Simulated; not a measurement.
# Which phonons couple to the electrons of Zr

Zirconium (Zr, space group P6₃/mmc, No. 194); a = 3.235 Å and c = 5.165 Å. Computed with PBE: phonons by linear response on 6 × 6 × 4 wavevectors and couplings interpolated to a 36 × 36 × 20 mesh, at the computed lattice constants.

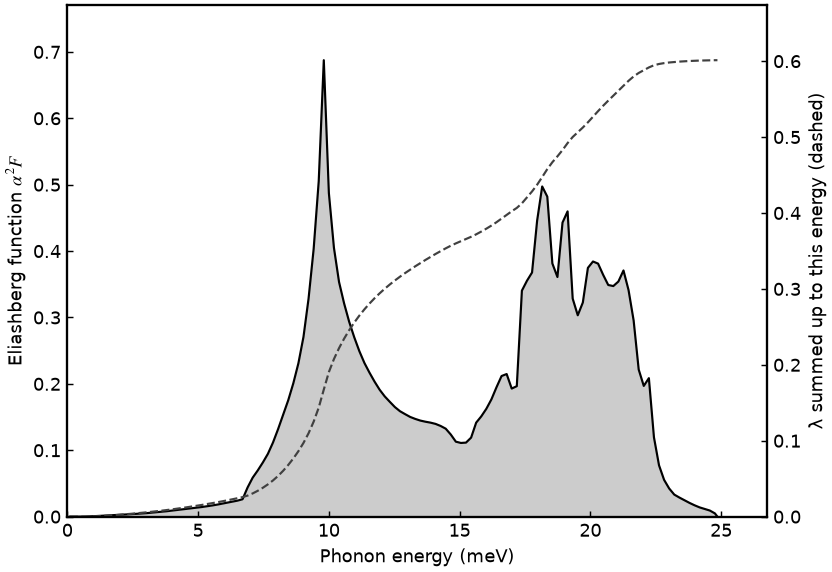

α²F counts the phonons at each energy, weighted by how strongly they scatter electrons at the Fermi level; λ is twice the integral of α²F(ω)/ω. The dashed line ends at λ = 0.60. Phonons under 12.2 meV supply half of it. The logarithmic mean of the phonon energies, weighted by the coupling, is 12.5 meV. With μ* = 0.1 for the Coulomb repulsion the Allen–Dynes formula turns these numbers into a superconducting transition near 3 K, an estimate that depends strongly on λ and μ*. The measured transition lies at 0.61 K. Halving the mesh of the coupling within this run changes λ by 5 %, so it is settled no better than that.

Measured cost: 4.6 min on 1 × NVIDIA GB200 (shared by up to 2 runs) with 16 threads of Arm Neoverse V2, shared host (DFPT phonons and electron-phonon coupling, PBE, Zr, 2 atoms, k-mesh 18×18×12, cutoff 420 eV, q-mesh 6×6×4, dense mesh 36×36×20).
